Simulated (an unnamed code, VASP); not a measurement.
# RbBeBr3 in two plane-wave programs, part 2 of 2

Wanted: the spread between two codes on one cell, functional and k mesh. The cell is invented: As first built, before any earlier steps moved the atoms (in the runner's words): it takes the RbCaBr3 structure with some of its atoms replaced by other elements, volume scaled by an estimate. It may not be a known or stable phase. The cell is taken from a series of VASP runs on this material, whose earlier steps may have relaxed, scaled or displaced it; both programs get it as it stands. Valence electrons are named where the data sets of a main pair hold unlike numbers.

VASP 6.6.1 and the unnamed code.

So far: Set-up; the unnamed code: band structure, PBE with D3(BJ); VASP: band structure, PBE with D3(BJ).

## 4. Differences

Known differences besides the potentials themselves: the cutoff is 420 eV in the unnamed code and 400 eV in VASP; VASP leaves aspherical gradient terms in its spheres out (LASPH is not set), the unnamed code keeps them. Total energies have different zeros and are not compared.

Compared:

| quantity | unnamed code | VASP | difference |
| --- | --- | --- | --- |
| pressure (GPa) | 0.00 | 0.00 | 0.00 |
| gap over the path points (eV) | 4.065 | 4.067 | -0.002 |

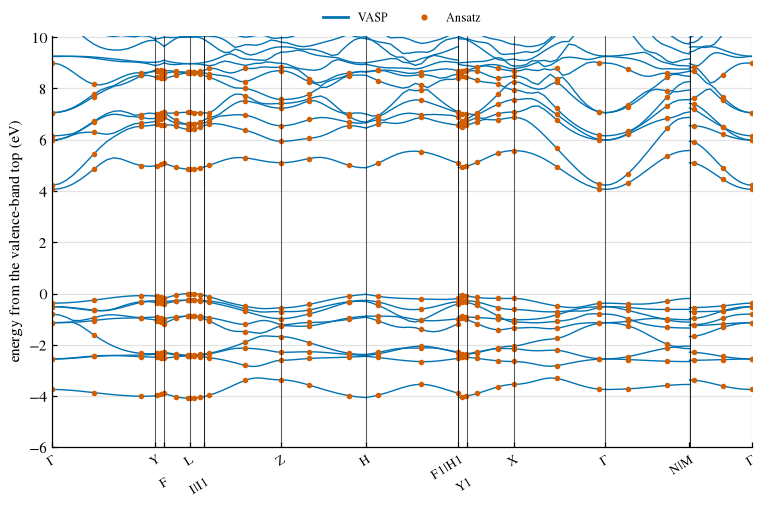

Bands from VASP (lines) and levels from the unnamed code (dots). Dots without a line are higher empty bands that the VASP plot leaves out.

Levels at points of the path, from each program's valence-band top (eV; 4 filled, then empty):

| k (reciprocal lattice) | unnamed code | VASP |
| --- | --- | --- |
| 0.000 0.000 0.000 | -0.80 -0.52 -0.51 -0.38 4.07 4.23 5.99 | -0.80 -0.52 -0.51 -0.38 4.07 4.23 5.99 |
| -0.185 -0.185 -0.250 | -0.94 -0.66 -0.65 -0.26 4.84 5.43 6.29 | -0.95 -0.66 -0.65 -0.26 4.84 5.43 6.29 |
| -0.402 -0.402 -0.541 | -0.94 -0.34 -0.32 -0.08 4.99 6.54 6.65 | -0.94 -0.34 -0.32 -0.08 4.99 6.53 6.65 |
| -0.455 -0.455 -0.632 | -0.93 -0.35 -0.28 -0.11 5.00 6.59 6.75 | -0.93 -0.35 -0.28 -0.11 5.00 6.59 6.74 |
| -0.435 -0.435 -0.648 | -0.96 -0.38 -0.30 -0.15 5.04 6.59 6.83 | -0.96 -0.38 -0.30 -0.15 5.04 6.59 6.82 |
| -0.420 -0.420 -0.660 | -0.98 -0.40 -0.32 -0.18 5.08 6.57 6.88 | -0.99 -0.40 -0.32 -0.18 5.08 6.57 6.88 |
| -0.457 -0.457 -0.585 | -0.91 -0.30 -0.27 -0.06 4.93 6.53 6.66 | -0.91 -0.30 -0.28 -0.06 4.93 6.53 6.65 |
| -0.495 -0.495 -0.511 | -0.88 -0.26 -0.26 0.00 4.86 6.41 6.61 | -0.88 -0.26 -0.26 0.00 4.86 6.41 6.61 |
| -0.500 -0.500 -0.500 | -0.88 -0.26 -0.26 0.00 4.86 6.41 6.61 | -0.88 -0.26 -0.26 0.00 4.85 6.40 6.61 |
| -0.521 -0.479 -0.500 | -0.88 -0.26 -0.26 -0.01 4.86 6.42 6.62 | -0.88 -0.26 -0.26 -0.01 4.86 6.42 6.61 |

At this near-relaxed geometry the largest component of a force difference is 12 meV/Å. Among the levels compared at these points, filled levels agree within 2 meV and empty ones within 5 meV. The unnamed code's pressure holds a Pulay correction of 0.01 GPa; VASP's holds none.

## 5. VASP: single point, PBE with D3(BJ)

A single point gives forces, pressure and levels at one fixed geometry, so differences don't come from the geometry; what else differs is listed under the comparison.

Contents of INCAR:

```
SYSTEM = RbBeBr3
PREC = Accurate
ENCUT = 400
EDIFF = 1E-06
NELM = 100
ISMEAR = -5
SIGMA = 0.05
LREAL = .FALSE.
ALGO = Normal
GGA = PE
IVDW = 12
NBANDS = 31
LORBIT = 11
LWAVE = .FALSE.
LCHARG = .FALSE.
KPAR = 2
NEDOS = 2001
```

Contents of POSCAR:

```
RbBeBr3
1.0
    4.0228126012     -3.6671894619      0.2571175012
    4.0228126012      3.6671894619      0.2571175012
    0.3658341012      0.0000000000      5.4384423269
Rb Br Be
1 3 1
Direct
    0.9936651526      0.9936651526      0.9832275554
    0.5340062116      0.0455416199      0.5221225855
    0.5345588049      0.5345588049      0.0335450837
    0.0455416199      0.5340062116      0.5221225855
    0.3875072112      0.3875072112      0.3756921898
```

Contents of KPOINTS:

```
Automatic mesh
0
Gamma
7 7 7
0 0 0
```

The projector-augmented-wave data sets are Rb_sv, Br and Be (PBE family, release 64).

Started as:

```
mpirun -np 2 vasp_std
```

Numbers of over 12 decimals in the logs are rounded to 6 here.

Output:

```text
[... set-up lines as in an earlier step ...]
 entering main loop
       N       E                     dE             d eps       ncg     rms          rms(c)
DAV:   1     0.154431812539E+03    0.15443E+03   -0.10855E+04  6200   0.708E+02
DAV:   2    -0.398466997495E+01   -0.15842E+03   -0.15019E+03  8202   0.154E+02
DAV:   3    -0.162767022877E+02   -0.12292E+02   -0.12227E+02  8818   0.437E+01
DAV:   4    -0.165064387867E+02   -0.22974E+00   -0.22951E+00  8403   0.566E+00
[...]
DAV:  11    -0.161748397685E+02   -0.14468E-04   -0.28222E-05  8172   0.248E-02    0.230E-02
DAV:  12    -0.161748428646E+02   -0.30961E-05   -0.70602E-06  7394   0.116E-02    0.315E-03
DAV:  13    -0.161748433954E+02   -0.53079E-06   -0.65132E-07  6672   0.381E-03
   1 F= -.17194974E+02 E0= -.17194974E+02  d E =0.000000E+00
```

OUTCAR, selected parts (step 5):

```text
 Edisp (eV)   -1.02013

  Total       0.01685    -0.01795     0.00017     0.00000     0.00000    -0.00138
  in kB       0.16893    -0.17998     0.00168     0.00000     0.00000    -0.01380
  external pressure =       -0.00 kB  Pullay stress =        0.00 kB

 POSITION                                       TOTAL-FORCE (eV/Angst)
 -----------------------------------------------------------------------------------
      8.35436      0.00000      5.85820         0.004700      0.000000     -0.002283
      2.52242     -1.79129      2.98855        -0.001777     -0.000919      0.004725
      4.31313      0.00000      0.45732        -0.003929      0.000000      0.000852
      2.52242      1.79129      2.98855        -0.001777      0.000919      0.004725
      3.25518      0.00000      2.24245         0.002784      0.000000     -0.008020
 -----------------------------------------------------------------------------------
    total drift:                               -0.000531      0.000000     -0.000184

  FREE ENERGIE OF THE ION-ELECTRON SYSTEM (eV)
  ---------------------------------------------------
  free  energy   TOTEN  =       -17.1949735490 eV

  energy  without entropy=      -17.1949735490  energy(sigma->0) =      -17.19497355

[... 1 part as in an earlier step ...]

[... 2 further parts left out ...]
[key lines of the parts left out:]
E-fermi :  -0.6910
```

The gap is read on the k-mesh alone, so it is an upper bound where the band edges lie off the mesh.

## 6. The unnamed code: single point, PBE with D3(BJ)

The same cell, functional, mesh and smearing now go to the unnamed code, which takes its cutoff from its data sets.

The cell is taken from a series of VASP runs on this material, whose earlier steps may have relaxed, scaled or displaced it; both programs get it as it stands.

Contents of input.yaml:

```yaml
crystal:
  lattice:
    - [4.0228126012, -3.6671894619, 0.2571175012]
    - [4.0228126012, 3.6671894619, 0.2571175012]
    - [0.3658341012, 0.0, 5.4384423269]
  atoms:
    - { symbol: Rb, position: [0.9936651526, 0.9936651526, 0.9832275554] }
    - { symbol: Br, position: [0.5340062116, 0.0455416199, 0.5221225855] }
    - { symbol: Br, position: [0.5345588049, 0.5345588049, 0.0335450837] }
    - { symbol: Br, position: [0.0455416199, 0.5340062116, 0.5221225855] }
    - { symbol: Be, position: [0.3875072112, 0.3875072112, 0.3756921898] }
hamiltonian:
  xc: pbe
  pseudopotentials: { kind: paw }
  dispersion: d3bj
kpoints:
  mp_grid: { grid: [7, 7, 7] }
scf:
  occupations: { method: tetrahedron }
output:
  forces: true
  stress: true
```

Started as:

```
dft run input.yaml --threads 2 --pin off --max-ram 4608MiB --backend cpu --events-out ev --progress --plain --runs-dir out
```

Output:

```text
Warning: output.forces, output.stress, relax.cell or npt_langevin: where a Kohn–Sham band that disperses or a degenerate level is filled in part under the method tetrahedron, the forces or the stress that this run publishes need not agree with its energy (scf.occupations.method in the input reference, under Limitations); prefer a smearing scheme for the forces or the stress
[...]
k-point 0: bands = [... 12 lower, 0.8607, 1.1475, 1.1547, 1.2861, 5.7270, 5.8912, 7.6530, 7.6550, ... 1 higher]
  k-point 1: bands = [... 12 lower, 0.8169, 1.0503, 1.0914, 1.2260, 5.8812, 6.1724, 7.7417, 7.8585, ... 1 higher]
  k-point 2: bands = [... 12 lower, 0.6067, 0.8999, 0.9762, 1.1511, 6.2850, 6.8350, 7.9810, 8.3064, ... 1 higher]
  k-point 99: bands = [... 12 lower, 0.7366, 1.3585, 1.3638, 1.5838, 6.6173, 8.2106, 8.3252, 8.4804, ... 1 higher]
[key lines of the parts left out:]
SCF converged after 6 iterations
Free energy (F): -11717.233612 eV
Fermi energy:    1.642201 eV
P = ⅓ Tr σ = -0.0032 GPa (-0.032 kbar)
```

It took 31 s on 2 threads of Arm Neoverse N1, shared host; peak memory 0.54 GiB; 62 s of CPU time.

The run ends at a pressure of 0.00 GPa, with forces up to 0.017 eV/Å.

## 7. Differences

The two programs side by side:

| quantity | unnamed code | VASP | difference |
| --- | --- | --- | --- |
| pressure (GPa) | 0.00 | 0.00 | 0.00 |
| gap on the k mesh (eV) | 4.085 | 4.087 | -0.002 |

At this near-relaxed geometry the largest component of a force difference is 12 meV/Å. A gap on the mesh is an upper bound, since the band edges may lie between its points. The unnamed code's pressure holds a Pulay correction of 0.01 GPa; VASP's holds none.

## 8. What came out

- largest difference of a filled level at the path points (band structure, PBE with D3(BJ)): 1.8 meV
- r.m.s. force difference (band structure, PBE with D3(BJ)): 6.4 meV/Å
- difference in gap on the k mesh (single point, PBE with D3(BJ)): -0.0021 eV
- r.m.s. force difference (single point, PBE with D3(BJ)): 6.4 meV/Å

In words: The r.m.s. force difference is 6.4 meV/Å (band structure, PBE with D3(BJ)), within the 12 meV/Å picked in this series as the mark of a large difference. How closely two codes agree says nothing of how well the functional describes the real material.

[Lines on the potential files, build, host, timing and source positions are cut from VASP's logs without a mark.]

[Logs are printed without paths, hosts, clocks, repeated set-up lines and the standing remarks that a program may print on its own settings, such as how far it seeks lower states.]

[Hosts, paths, dates, database ids (printed as entryN), source tags and the programs' standing remarks are cut or masked in the printed files.]
